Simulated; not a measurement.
## Single-point calculation, with input and output: Mo (part 1 of 2)

- system: Mo (Im-3m, 32 atoms in the cell)
- method: DFT, PBE, plane waves, PAW, no spin polarisation

The structure derives from a Materials Project entry. It belongs to a series of runs on one base structure; here: the perfect crystal in a cell of 32 atoms. Figures and captions count atoms from 1; the log counts them from 0 in places.

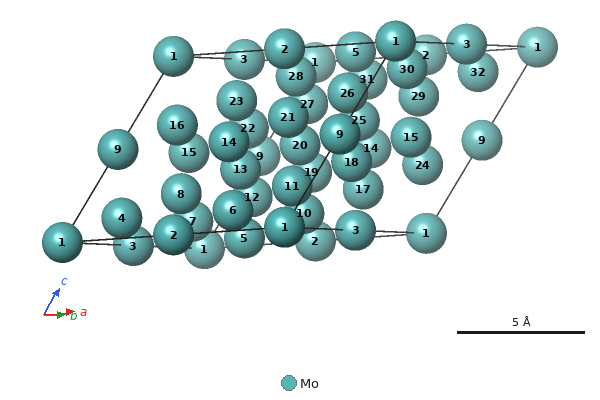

Fig. 1: The structure (spheres-only view of the cell of the calculation, seen at an oblique angle; atoms are numbered from 1 in the order of the input).

Input file:
```yaml
crystal:
  lattice:
    - [-6.321204365, 6.321204365, 0.0]
    - [-6.321204365, 0.0, 6.321204365]
    - [0.0, 6.321204365, 6.321204365]
  atoms:
    - { symbol: Mo, position: [0.0, 0.0, 0.0] }
    - { symbol: Mo, position: [0.5, 0.0, 0.0] }
    - { symbol: Mo, position: [0.0, 0.5, 0.0] }
    - { symbol: Mo, position: [0.125, 0.125, 0.125] }
    - { symbol: Mo, position: [0.5, 0.5, 0.0] }
    - { symbol: Mo, position: [0.625, 0.125, 0.125] }
    - { symbol: Mo, position: [0.125, 0.625, 0.125] }
    - { symbol: Mo, position: [0.25, 0.25, 0.25] }
    - { symbol: Mo, position: [1.0, 0.0, 0.5] }
    - { symbol: Mo, position: [0.625, 0.625, 0.125] }
    - { symbol: Mo, position: [0.75, 0.25, 0.25] }
    - { symbol: Mo, position: [0.25, 0.75, 0.25] }
    - { symbol: Mo, position: [0.375, 0.375, 0.375] }
    - { symbol: Mo, position: [0.5, 0.0, 0.5] }
    - { symbol: Mo, position: [0.0, 0.5, 0.5] }
    - { symbol: Mo, position: [0.125, 0.125, 0.625] }
    - { symbol: Mo, position: [0.75, 0.75, 0.25] }
    - { symbol: Mo, position: [0.875, 0.375, 0.375] }
    - { symbol: Mo, position: [0.375, 0.875, 0.375] }
    - { symbol: Mo, position: [0.5, 0.5, 0.5] }
    - { symbol: Mo, position: [0.625, 0.125, 0.625] }
    - { symbol: Mo, position: [0.125, 0.625, 0.625] }
    - { symbol: Mo, position: [0.25, 0.25, 0.75] }
    - { symbol: Mo, position: [0.875, 0.875, 0.375] }
    - { symbol: Mo, position: [0.625, 0.625, 0.625] }
    - { symbol: Mo, position: [0.75, 0.25, 0.75] }
    - { symbol: Mo, position: [0.25, 0.75, 0.75] }
    - { symbol: Mo, position: [0.375, 0.375, 0.875] }
    - { symbol: Mo, position: [0.75, 0.75, 0.75] }
    - { symbol: Mo, position: [0.875, 0.375, 0.875] }
    - { symbol: Mo, position: [0.375, 0.875, 0.875] }
    - { symbol: Mo, position: [0.875, 0.875, 0.875] }
basis:
  ecutwfc: 420
  xc_grid: 2
kpoints:
  mp_grid: { grid: [4, 4, 4], shift: [0.0, 0.0, 0.0] }
hamiltonian:
  xc: pbe
scf:
  occupations: { method: gaussian, width: 0.1 }
output:
  forces: true
  stress: true
  eigenvalues: true
  write_density: true
  write_potential: true
  elf: true
  volumetric_format: npy
```

Command:
```bash
dft run input.yaml --threads 4 --pin off --max-ram 8192MiB --backend cpu --events-out ev --progress --plain --runs-dir out
```

What the program printed:
```
Engine: dft, x86_64-unknown-linux-gnu
Pseudopotentials: kind: paw
Pseudopotential: Mo, paw, valence charge 14, recommended cutoff 420 eV (normal), Mo.paw
Functional definition: PBE
  parameter kappa = 0.804
  parameter beta = 0.06672455060314922
  exchange = pbe_x(kappa = kappa, mu = beta*pi^2/3)
  correlation = pbe_c(beta = beta)
Crystal: 32 atoms, lattice volume = 505.161 Å³
Basis set: ecut = 420 eV, 9841 PW (Γ), exchange–correlation on 120×120×120 points (8 copies of the dense FFT grid, shifted against one another)
Bands: 269, of which v1, the nominal top of the filled ones, is band 224 counted from 1 (223 counted from 0)
Symmetry: 1536 space group operations
Space group: Im-3m (ITA 229), of the structure as read, at distance tolerance 8.0e-5 Å
k-points: 8 of 64
Non-local potential: Mo, projectors of the file, l = 0: 3, l = 1: 2, l = 2: 2, l = 3: 1
PAW form: soft (Blöchl's): semilocal exchange-correlation on the pseudo side does not see the compensation charge
PAW one-centre angular grid: Mo, 590 points (default); XC on 64 Gauss nodes
Initial density: superposition of atomic densities (neutral atoms: chi_scale 0, normalization atom), corrected by the library's trained network
Initial wavefunctions: pseudopotential atomic-orbital guess
Functional: x = pbe(κ = 0.804, μ = 0.2195149727645171), c = pbe(β = 0.06672455060314922)
SCF iter   1: F=—  HF=-158592.638101 eV  |F-HF|=—  |Δ(HF+E_count)|=         —  Δρ=3.05e-3  dr2=2.65e-2  ethr=1.77e-3  ⟨swp⟩=4.2  Hψ=7047  notcnv=0
preconditioner: auto → Kerker (q_TF=auto, 2.674 Å⁻¹)  [metal: Δε(μ)=0.041 eV  Ē_g=4.175 eV  σ=0.100 eV  W_gap=0.23  n_scr=168 (ndim 8)  ℏωp=22.9 eV  f_vac=0.000  D(μ)=23.43/eV (n_scr^D=180)]
SCF iter   2: F=—  HF=-158592.643188 eV  |F-HF|=—  |Δ(HF+E_count)|=   5.09e-3  Δρ=1.85e-3  dr2=9.95e-3  ethr=5.92e-6  ⟨swp⟩=2.9  Hψ=4076  notcnv=0  defer=2
SCF iter   3: F=—  HF=-158592.642032 eV  |F-HF|=—  |Δ(HF+E_count)|=   1.16e-3  Δρ=1.91e-4  dr2=6.38e-5  ethr=2.22e-6  ⟨swp⟩=2.0  Hψ=2632  notcnv=0  defer=2
SCF iter   4: F=—  HF=-158592.639694 eV  |F-HF|=—  |Δ(HF+E_count)|=   2.34e-3  Δρ=5.28e-5  dr2=4.59e-6  ethr=1.42e-8  ⟨swp⟩=2.4  Hψ=3176  notcnv=0  defer=2
iter 5 did not close the SCF: its close was put off for the readings that it lacked (scf_convergence_deferred on its scf_iter line)
SCF iter   5: F=-158592.639697 eV  HF=-158592.639697 eV  |F-HF|=3.32e-9  |Δ(HF+E_count)|=   3.18e-6  Δρ=5.68e-6  dr2=7.28e-8  ethr=1.02e-9  ⟨swp⟩=1.6  Hψ=2916  notcnv=0  defer=2
SCF iter   6: F=-158592.639697 eV  HF=-158592.639697 eV  |F-HF|=1.46e-10  |Δ(HF+E_count)|=   2.69e-8  Δρ=6.72e-7  dr2=1.15e-9  ethr=1.62e-11  ⟨swp⟩=8.0  Hψ=12680  notcnv=0
SCF 1 converged in 6 iterations: F = -158592.639697 eV  dr2 = 1.15e-9
  greatest PAW one-centre occupation: 0.998 electrons in one spin orbital (limit 2), on the Mo atom at site 31 (counted from 0), in its partial waves of l = 0
```

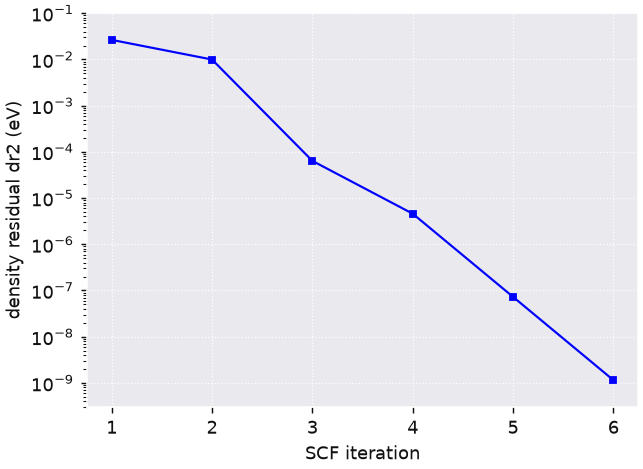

Fig. 2: Convergence of the self-consistent field: density residual dr2 against the SCF iteration. The residual falls at every step.

```
SCF converged after 6 iterations
Free energy (F): -158592.639697 eV
Harris-Foulkes:  -158592.639697 eV  (|F-HF|=1.46e-10)
Internal energy: -158592.523053 eV  (E = F + TS)
E sigma→0 (E₀):  -158592.581375 eV
Entropy (-TS):   -0.116643 eV (-3.645 meV/atom)
Fermi energy:    20.878853 eV
--- Per-component energies (eV) ---
  E_band       = -1860.370082
  E_kinetic    = 14099.186124
  E_local      = -25305.123312  (includes V_loc(G=0)·N_el)
  E_nonlocal   = 4560.509215
  E_hartree    = 8357.717113
  E_xc         = -5871.702276
  E_vxc        = -7328.349476  (∫ρ·V_xc dr)
  E_paw        = -102437.350869  (= ΣΔE_a)
  E_vpaw       = -4602.033737  (= ΣTr[D̂ρ^β])
  E_aug_tail   = 0.001346  (compensation charges beyond the density's cutoff)
  E_ewald      = -51995.760394
  E_smearing   = -0.116643  (= −TS)
  E_closure    = 0.000000  (closes the sum)
  Σ components = -158592.639697   (vs F -158592.639697, Δ=0.00e0)
--- Forces (eV/Å), atoms counted from 1 ---
  atom   1  Mo    -0.00000000    -0.00000000     0.00000000
  atom   2  Mo    -0.00000000    -0.00000000     0.00000000
  atom   3  Mo    -0.00000000    -0.00000000     0.00000000
  atom   4  Mo    -0.00000000    -0.00000000     0.00000000
  atom   5  Mo    -0.00000000    -0.00000000     0.00000000
  atom   6  Mo    -0.00000000    -0.00000000     0.00000000
  atom   7  Mo    -0.00000000    -0.00000000    -0.00000000
  atom   8  Mo    -0.00000000     0.00000000    -0.00000000
  atom   9  Mo    -0.00000000    -0.00000000    -0.00000000
  atom  10  Mo    -0.00000000    -0.00000000     0.00000000
  atom  11  Mo    -0.00000000     0.00000000     0.00000000
  atom  12  Mo    -0.00000000     0.00000000     0.00000000
  atom  13  Mo    -0.00000000    -0.00000000     0.00000000
  atom  14  Mo    -0.00000000     0.00000000     0.00000000
  atom  15  Mo    -0.00000000    -0.00000000     0.00000000
  atom  16  Mo    -0.00000000    -0.00000000    -0.00000000
  atom  17  Mo    -0.00000000     0.00000000     0.00000000
  atom  18  Mo    -0.00000000    -0.00000000     0.00000000
  atom  19  Mo    -0.00000000    -0.00000000    -0.00000000
  atom  20  Mo    -0.00000000     0.00000000     0.00000000
  atom  21  Mo    -0.00000000    -0.00000000    -0.00000000
  atom  22  Mo    -0.00000000    -0.00000000    -0.00000000
  atom  23  Mo    -0.00000000     0.00000000    -0.00000000
  atom  24  Mo    -0.00000000     0.00000000     0.00000000
  atom  25  Mo    -0.00000000    -0.00000000     0.00000000
  atom  26  Mo    -0.00000000     0.00000000    -0.00000000
  atom  27  Mo    -0.00000000    -0.00000000    -0.00000000
  atom  28  Mo    -0.00000000    -0.00000000     0.00000000
  atom  29  Mo    -0.00000000     0.00000000    -0.00000000
  atom  30  Mo    -0.00000000    -0.00000000    -0.00000000
  atom  31  Mo    -0.00000000    -0.00000000     0.00000000
  atom  32  Mo    -0.00000000    -0.00000000     0.00000000
  max |Σ_I F_I| component: 1.34e-26 eV/Å
--- Stress (GPa, compression-positive) ---
        0.205459      -0.000000      -0.000000
       -0.000000       0.205459       0.000000
       -0.000000       0.000000       0.205459
  P = ⅓ Tr σ = 0.2055 GPa (2.055 kbar)
--- Band table (eV; the first three rows and the last of 8) ---
  k-point 0: bands = ["-40.4226", "-40.2555", "-40.2555", "-40.2555", "-40.2555", "-40.2555", "-40.2555", "-40.2555", "-40.2555", "-40.1893", ... 59 levels left out ..., "-14.4315", "-14.4315", "-14.3913", "-14.3913", "-14.3913", "-14.3913", "-14.3913", "-14.3913", "-14.1641", "-14.1641", "-14.1641", "-14.1641", "-14.1641", "-14.1641", "-14.1641", "-14.1641", "-14.1641", "-14.1641", "-14.1641", "-14.1641", "-14.1368", "-14.1368", "-14.1368", "-14.1368", "-14.1368", "-14.1368", "-13.9645", "-13.9645", "-13.9645",
      "-13.9645", "-13.9645", "-13.9645", "-13.9645", "-13.9645", "-13.8749", "-13.8749", "-13.8749", "-13.8749", "-13.8749", "-13.8749", "-13.8749", "-13.8749", "-13.8749", "-13.8749", "-13.8749", "-13.8749", "-13.8749", "-13.8749", "-13.8749", "-13.8749", "-13.7151", "-13.7151", "-13.7151", "-13.7151", "-13.7151", "-13.7151", "-13.7042", "-13.7042", "-13.7042", "13.6695", "15.5039", "15.5039", "15.6041", "15.6041", "15.6041", "15.6041", "15.6041", "15.6041", "16.7113",
      "16.7113", "16.7113", "16.7113", "16.7113", "16.7113", "16.7113", "16.7113", "17.1334", "17.1334", "17.1334", "17.1334", "17.1334", "17.1334", "17.5084", "17.5084", "17.5084", "17.5084", "17.5084", "17.5084", "17.7709", "17.7709", "17.7709", "17.7709", "17.7709", "17.7709", "17.7709", "17.7709", "17.7709", "17.7709", "17.7709", "17.7709", "17.7709", "17.7709", "17.7709", "17.7709", "18.0374", "18.0374", "18.0374", "18.0374", "18.0374",
      "18.0374", "18.0374", "18.0374", "18.1168", "18.1168", "18.1168", "18.1168", "18.1168", "18.1168", "18.1168", "18.1168", "18.1168", "18.1168", "18.1168", "18.1168", "18.1168", "18.1168", "18.1168", "18.1168", "18.2418", "18.2418", "18.2418", "18.2418", "18.2418", "18.2418", "18.2617", "18.2617", "18.2617", "18.2617", "18.2617", "18.2617", "19.5158", "19.5158", "19.5158", "20.2492", "20.2492", "20.2492", "20.2492", "20.2492", "20.2492",
      "20.2492", "20.2492", "20.2492", "20.2492", "20.2492", "20.2492", "21.7235", "21.7235", "21.7235", "21.7235", "21.7235", "21.7235", "22.4469", "22.4469", "22.4469", "22.4469", "22.4469", "22.4469", "22.5027", "22.5027", "22.5256", "22.5256", "22.5256", "22.5256", "22.5256", "22.5256", "22.5280", "22.5280", "22.5280", "22.5280", "22.5280", "22.5280", "22.5280", "22.5280", "22.5280", "22.5280", "22.5280", "22.5280", "22.5280", "22.5280",
      "22.5280", "22.5280", "23.1098", "23.1098", "23.1098", "23.1098", "23.1098", "23.1098", "23.1098", "23.1098", "23.1098"]
```

Run time: the PBE single point behind this (32 atoms in its input) took 21 s on 4 threads of Intel Xeon Platinum 8259CL (Skylake/Cascade Lake), with a peak memory of 2.9 GiB. The host was shared, so the time is rough. The program was a development build.
